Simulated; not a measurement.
# Be3CdSe: from a guess to a relaxed structure

The task: take a trial cell of Be3CdSe to zero force and stress.

Computed with an electronic-structure code (DFT PBE, scalar-relativistic, plane waves, PAW, unless a step's input says otherwise).

**1. Starting point**

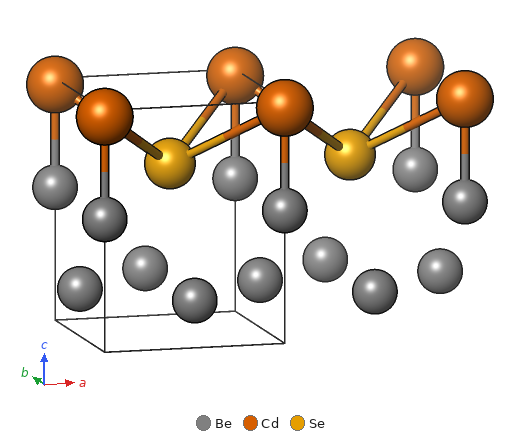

Start, viewed slightly off an axis; beryllium grey, cadmium orange, selenium amber. 2×1×1 cells are drawn. Atoms on the faces are drawn again on the opposite ones.

Coordinates:

```cif
data_structure
_symmetry_space_group_name_H-M 'P4mm'
_symmetry_Int_Tables_number 99
_cell_length_a 3.8185
_cell_length_b 3.8185
_cell_length_c 5.0273
_cell_angle_alpha 90.000
_cell_angle_beta 90.000
_cell_angle_gamma 90.000
_cell_volume 73.30
loop_
_atom_site_label
_atom_site_type_symbol
_atom_site_symmetry_multiplicity
_atom_site_Wyckoff_symbol
_atom_site_fract_x
_atom_site_fract_y
_atom_site_fract_z
_atom_site_occupancy
Be1 Be 2 c 0.50000 0.00000 0.19528 1
Be2 Be 1 a 0.00000 0.00000 0.54911 1
Cd1 Cd 1 a 0.00000 0.00000 0.97332 1
Se1 Se 1 b 0.50000 0.50000 0.69522 1
```

The cell is invented: species swapped into a database cell of LaSiPt3 (P4mm, No. 99), with Se on the La sites, Cd on the Si sites and Be on the Pt sites. Lengths come from tabulated atomic sizes and are only a guess.

**2. The guess as it stands, on a coarse mesh**

input.yaml

```yaml
crystal:
  lattice:
    - [3.81846217, 0.0, 0.0]
    - [0.0, 3.81846217, 0.0]
    - [0.0, 0.0, 5.02728311]
  atoms:
    - { symbol: Be, position: [0.5, 0.0, 0.19527771] }
    - { symbol: Be, position: [0.0, 0.5, 0.19527771] }
    - { symbol: Be, position: [0.0, 0.0, 0.54910809] }
    - { symbol: Cd, position: [0.0, 0.0, 0.9733234] }
    - { symbol: Se, position: [0.5, 0.5, 0.69521511] }
basis:
  ecutwfc: 420
kpoints:
  mp_grid: { grid: [4, 4, 4] }
hamiltonian:
  xc: pbe
scf:
  occupations: { method: gaussian, width: 0.1 }
  lower_state_search: "off"
output:
  forces: true
  stress: true
  eigenvalues: true
```

Command:

```sh
$ dft run input.yaml --threads 1 --pin off --max-ram 2560MiB --backend cpu --events-out ev --progress --plain --runs-dir out
```

The log of the run (excerpt; [...] marks lines left out):

```text
[...]
SCF converged after 8 iterations
Free energy (F): -13996.770404 eV
[...]
E sigma→0 (E₀):  -13996.761064 eV
Entropy (-TS):   -0.018680 eV (-3.736 meV/atom)
Fermi energy:    10.335627 eV
[...]
--- Forces (eV/Å), atoms counted from 1 ---
  atom   1  Be     0.00000000     0.00000000     2.35157231
  atom   2  Be     0.00000000     0.00000000     2.35157231
  atom   3  Be     0.00000000     0.00000000    -2.77792837
  atom   4  Cd     0.00000000     0.00000000     0.01375802
  atom   5  Se    -0.00000000     0.00000000    -1.93894870
[...]
--- Stress (GPa, compression-positive) ---
        6.968485       0.000000       0.000000
        0.000000       6.968485       0.000000
        0.000000       0.000000      13.622394
  P = ⅓ Tr σ = 9.1865 GPa (91.865 kbar)
--- Band table (eV; the first three rows and the last of 18) ---
  k-point 0: bands = ["-93.8272", "-54.9070", "-54.8416", "-54.8416", "-38.4772", "-38.4764", "-38.4757", "-38.4754", "-38.4754", "-4.1014", "-0.2088", "-0.1720", "0.0270", "0.0270", "0.4321", "2.8538", "4.9491", "6.7277", "6.7277", "8.8458", "11.4837", "11.4837", "12.0115", "12.7243", [...]
[...]
```

Run time: 2.9 s. Hardware: 1 thread of Intel Xeon at 2.70GHz, shared host; peak memory 0.34 GiB.

Read-out: pressure 9.2 GPa, largest force 2.78 eV/Å, gap on this mesh none (metal). A cheap, loose relaxation comes first.

(Part 1 of 4 ends here.)
